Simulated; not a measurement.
# PH (singlet): correlated methods under varied settings

Aim: run PH (singlet) at one geometry under a spread of methods and options, and see what each costs and gives.

Program: an electronic-structure code, Gaussian basis. Level of theory: the settings change from run to run. These are calculated values, not measurements.

13 further runs of the same task are left out: 3 that didn't finish, 10 set aside as unsound or not needed. Runs told in other sessions of the task aren't counted.

### 1 What is computed

The geometry is a PBE0/def2-TZVPD stationary point (not a proven minimum) of the parent state, kept for this charge and spin.

2 atoms, charge 0, spin multiplicity 1.

Atoms are counted from 1 here; the program's logs count them from 0.

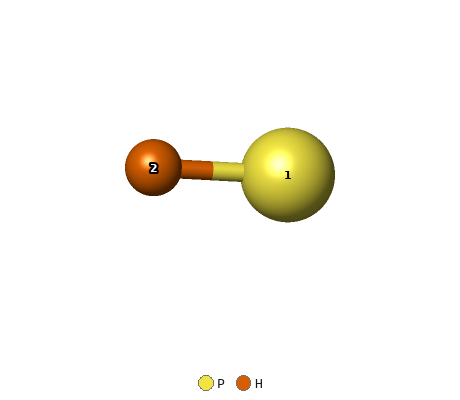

The structure; phosphorus yellow, hydrogen orange; atoms are numbered from 1 in the order of the file.

### 2 CCSD on RHF/pcseg-2

in.yaml reads:

```yaml
crystal:
  periodic: [false, false, false]
  atoms:
    - {symbol: P, position_ang: [0.000000, 0.000000, 0.000000]}
    - {symbol: H, position_ang: [0.000000, 0.000000, 1.442600]}
basis:
  gaussian: {orbitals: pcseg-2}
magnetization: {spin_polarized: false}
correlation: {method: ccsd, electrons: outside_noble_gas}
```

On the command line:

```
$ dft run in.yaml --threads 1 --pin off --events-out ev --progress --plain --max-ram 2393MiB
```

The log of the run (excerpt; [...] marks lines left out):

```text
Functional definition: HF
  name "HF"
  cite "Fock, Z. Phys. 61, 126 (1930) doi:10.1007/BF01340294"
  parent pbe
[...]
292 factors; integrals over basis functions are off by at most 9.5e-4 eV
[...]
mean field -9284.98870364 eV, -341.2170412673 hartree, gradient 4.0e-6 eV, S^2 0.000000; 2 other end points of the search recorded, 0 dependent functions left out; unrestricted orbitals would lower it
[...]
unrestricted determinant -9286.49955833 eV, -341.2725641533 hartree, S^2 1.0250
5 core orbitals not correlated: weight in the atoms' cores, before any rotation towards them, 1.000 or more for the frozen orbitals, at most 0.000 for the correlated occupied ones
reference -9284.98870364 eV, -341.2170412673 hartree; 3, 3 occupied and 40, 40 virtual orbitals, 292 factors
second order -3.13607540 eV of doubles, -0.00000000 eV of singles
cycle   1  -3.64341687 eV  change   -5.1e-1 eV  update   6.3e-2
[...]
cycle  12  -3.98261259 eV  change   -2.0e-6 eV  update   1.3e-6
WARN: the results are in doubt because among natural orbitals full CI differs from the method by -0.081 eV
Total energy: -9288.97131622 eV, -341.3633995803 hartree
In doubt: among natural orbitals full CI differs from the method by -0.081 eV
```

It took 0.85 s on 1 thread of Arm Neoverse N1, shared host.

From the report: correlation -3.9826 eV; T1 0.014; largest double amplitude 0.31. Mind the lines of doubt at the end of the log.

### 3 MP2 on RHF/cc-pVDZ

in.yaml, as its differences from that of step 2:

```diff
@@ -6,4 +6,5 @@
 basis:
-  gaussian: {orbitals: pcseg-2}
+  gaussian: {orbitals: cc-pVDZ}
 magnetization: {spin_polarized: false}
-correlation: {method: ccsd, electrons: outside_noble_gas}
+correlation: {method: mp2, electrons: outside_noble_gas}
+accuracy: high
```

Launched as before.

The log of the run (excerpt; [...] marks lines left out):

```text
Functional definition: HF
  name "HF"
  cite "Fock, Z. Phys. 61, 126 (1930) doi:10.1007/BF01340294"
  parent pbe
[...]
411 factors; integrals over basis functions are off by at most 3.8e-9 eV
[...]
mean field -9284.80306664 eV, -341.2102192336 hartree, gradient 9.9e-9 eV, S^2 0.000000; 2 other end points of the search recorded, 0 dependent functions left out; unrestricted orbitals would lower it
[...]
unrestricted determinant -9286.34883285 eV, -341.2670250941 hartree, S^2 1.0242
5 core orbitals not correlated: weight in the atoms' cores, before any rotation towards them, 1.000 or more for the frozen orbitals, at most 0.000 for the correlated occupied ones
reference -9284.80306664 eV, -341.2102192336 hartree; 3, 3 occupied and 15, 15 virtual orbitals, 411 factors
second order -2.59060671 eV of doubles, -0.00000000 eV of singles
Total energy: -9287.39367336 eV, -341.3054222744 hartree
```

Wall time 0.4 s (1 thread of Arm Neoverse N1, shared host).

### 4 BCCD(T) on UHF/6-31G*

in.yaml reads:

```yaml
crystal:
  periodic: [false, false, false]
  atoms:
    - {symbol: P, position_ang: [0.000000, 0.000000, 0.000000]}
    - {symbol: H, position_ang: [0.000000, 0.000000, 1.442600]}
basis:
  gaussian: {orbitals: "6-31G*"}
magnetization: {spin_polarized: true, initial_magnetization: 0}
correlation: {method: bccd_t, electrons: outside_noble_gas}
```

The command is unchanged.

The log of the run (excerpt; [...] marks lines left out):

```text
Functional definition: HF
  name "HF"
  cite "Fock, Z. Phys. 61, 126 (1930) doi:10.1007/BF01340294"
  parent pbe
[...]
197 factors; integrals over basis functions are off by at most 1.0e-3 eV
[...]
mean field -9285.71622739 eV, -341.2437772722 hartree, gradient 1.7e-6 eV, S^2 1.015893; 8 other end points of the search recorded, 0 dependent functions left out
determinant -9285.71622739 eV, -341.2437772722 hartree, with singles and doubles -9288.30866227 eV, -341.3390474965 hartree
determinant -9284.23462773 eV, -341.1893294888 hartree, with singles and doubles -9287.23117030 eV, -341.2994503973 hartree
5 core orbitals not correlated: weight in the atoms' cores, before any rotation towards them, 1.000 or more for the frozen orbitals, at most 0.000 for the correlated occupied ones
reference -9285.71622739 eV, -341.2437772722 hartree; 3, 3 occupied and 13, 13 virtual orbitals, 197 factors
second order -1.83511902 eV of doubles, -0.00000000 eV of singles
cycle   1  -2.59433924 eV  change   -1.9e-3 eV  update   3.6e-3
[...]
cycle  10  -2.60886488 eV  change    3.2e-6 eV  update   1.1e-6
perturbative correction -0.17830008 eV, -0.0065524072 hartree
WARN: the results are in doubt because among natural orbitals full CI differs from the method by +1.168 eV
Total energy: -9288.50339236 eV, -341.3462036953 hartree
In doubt: among natural orbitals full CI differs from the method by +1.168 eV
```

Wall time 1.1 s (1 thread of Arm Neoverse N1, shared host).

From the report: ⟨S²⟩ of the determinant 1.016 (pure singlet: 0.00); correlation -2.7872 eV; largest double amplitude 0.36. The determinant of BCCD(T) (⟨S²⟩ 1.02) is far from a pure spin state, so its energy mixes those of several spin states; that is harmless only where they are near-degenerate. The program marks this result as in doubt; its last lines say why.

### 5 MRCISD+Q(relaxed)(4,5)/def2-SVP

in.yaml reads:

```yaml
crystal:
  periodic: [false, false, false]
  atoms:
    - {symbol: P, position_ang: [0.000000, 0.000000, 0.000000]}
    - {symbol: H, position_ang: [0.000000, 0.000000, 1.442600]}
basis:
  gaussian: {orbitals: def2-SVP}
hamiltonian: {pseudopotentials: {relativity: none}}
correlation: {method: fic_mrcisd_q_relaxed, electrons: outside_noble_gas, active_space: {window: {electrons: 4, orbitals: 5}}}
scf: {lower_state_search: full}
```

The command is unchanged.

The log of the run (excerpt; [...] marks lines left out):

```text
Functional definition: HF
  name "HF"
  cite "Fock, Z. Phys. 61, 126 (1930) doi:10.1007/BF01340294"
  parent pbe
[...]
211 factors; integrals over basis functions are off by at most 1.4e-3 eV
[...]
mean field -9281.78105450 eV, -341.0991623356 hartree, gradient 2.8e-6 eV, S^2 0.000000; 2 other end points of the search recorded, 0 dependent functions left out; unrestricted orbitals would lower it
reference -9281.78105450 eV, -341.0991623356 hartree; 8, 8 occupied and 15, 15 virtual orbitals, 211 factors
state -9283.21568188 eV, -341.1518839196 hartree
contracted CI cycle   1: correlation 0.00000000 eV, 0.0000000000 hartree, residual 1.10e1 eV
contracted CI cycle   2: correlation -2.07449386 eV, -0.0762362433 hartree, residual 2.34e0 eV
contracted CI cycle   3: correlation -2.18490221 eV, -0.0802936753 hartree, residual 8.39e-1 eV
contracted CI cycle   4: correlation -2.20024245 eV, -0.0808574186 hartree, residual 4.04e-1 eV
[...]
contracted CI cycle   6: correlation -2.43477205 eV, -0.0894762225 hartree, residual 3.49e-2 eV
contracted CI cycle   7: correlation -2.43479615 eV, -0.0894771080 hartree, residual 1.40e-2 eV
contracted CI cycle   8: correlation -2.43480026 eV, -0.0894772591 hartree, residual 5.22e-3 eV
contracted CI cycle   9: correlation -2.43480084 eV, -0.0894772805 hartree, residual 2.26e-3 eV
contracted CI cycle  10: correlation -2.43480093 eV, -0.0894772839 hartree, residual 7.95e-4 eV
state -9282.97196332 eV, -341.1429274277 hartree; corrected -9285.53623334 eV, -341.2371626126 hartree
state -9282.97196332 eV, -341.1429274277 hartree; corrected -9285.53623334 eV, -341.2371626126 hartree
the orbitals are reached from a further start. From the first start the search ends at -9283.21560630 eV, -341.1518811420 hartree
WARN: the results are in doubt because another end's mean lies 0.244 eV lower, and its corrected mean 0.012 eV higher
Total energy: -9285.53623334 eV, -341.2371626126 hartree
In doubt: another end's mean lies 0.244 eV lower, and its corrected mean 0.012 eV higher
```

Run time: 4.7 s. Hardware: 1 thread of Arm Neoverse N1, shared host.

From the report: 24 determinants; active occupations 1.97, 1.00, 1.00, 0.02, 0.01. The program marks this result as in doubt; its last lines say why.

### 6 CISD/aug-cc-pVTZ

in.yaml reads:

```yaml
crystal:
  periodic: [false, false, false]
  atoms:
    - {symbol: P, position_ang: [0.000000, 0.000000, 0.000000]}
    - {symbol: H, position_ang: [0.000000, 0.000000, 1.442600]}
basis:
  gaussian: {orbitals: aug-cc-pVTZ}
correlation: {active_space: {ras: {orbitals: [3, 0, 65], electrons: 6, max_holes: 2, max_particles: 2}, fixed_orbitals: true}}
output: {forces: true}
```

The command is unchanged.

The log of the run (excerpt; [...] marks lines left out):

```text
Functional definition: HF
  name "HF"
  cite "Fock, Z. Phys. 61, 126 (1930) doi:10.1007/BF01340294"
  parent pbe
[...]
409 factors; integrals over basis functions are off by at most 1.1e-3 eV
[...]
mean field -9285.18887492 eV, -341.2243974261 hartree, gradient 1.5e-6 eV, S^2 0.000000; 2 other end points of the search recorded, 0 dependent functions left out
reference -9285.18887492 eV, -341.2243974261 hartree; 8, 8 occupied and 65, 65 virtual orbitals, 409 factors
state -9289.24509818 eV, -341.3734608817 hartree
[...]
Total energy: -9289.24509818 eV, -341.3734608817 hartree
Atom 0 at     0.000000     0.000000     0.000000 Å, force    -0.000000    -0.000000     0.430222 eV/Å
Atom 1 at     0.000000     0.000000     1.442600 Å, force     0.000000     0.000000    -0.430222 eV/Å
Dipole moment:    -0.000000    -0.000000     0.087190 e Å
```

Wall time 13 s (1 thread of Arm Neoverse N1, shared host); peak memory 0.63 GiB.

From the report: 13,832 determinants.

### 7 All runs side by side

 † marks a result that the program doubts.

| level | correlated | functions | energy (eV) | time |
| --- | --- | --- | --- | --- |
| CCSD on RHF/pcseg-2 † | outside noble gas | 48 | -9288.9713 | 0.85 s |
| MP2 on RHF/cc-pVDZ | outside noble gas | 23 | -9287.3937 | 0.4 s |
| BCCD(T) on UHF/6-31G* † | outside noble gas | 21 | -9288.5034 | 1.1 s |
| MRCISD+Q(relaxed)(4,5)/def2-SVP † | outside noble gas | 23 | -9285.5362 | 4.7 s |
| CISD/aug-cc-pVTZ | valence | 73 | -9289.2451 | 13 s |

### 8 What came out

| quantity | value |
| --- | --- |
| runs | 5 |
| quickest | MP2 on RHF/cc-pVDZ, 0.4 s |
| slowest | CISD/aug-cc-pVTZ, 13 s |

What this shows: Total energies in different bases, with other cores or another treatment of relativity can't be set against each other. CISD/aug-cc-pVTZ took 31 times as long as MP2 on RHF/cc-pVDZ; the jobs differ in more than the method.
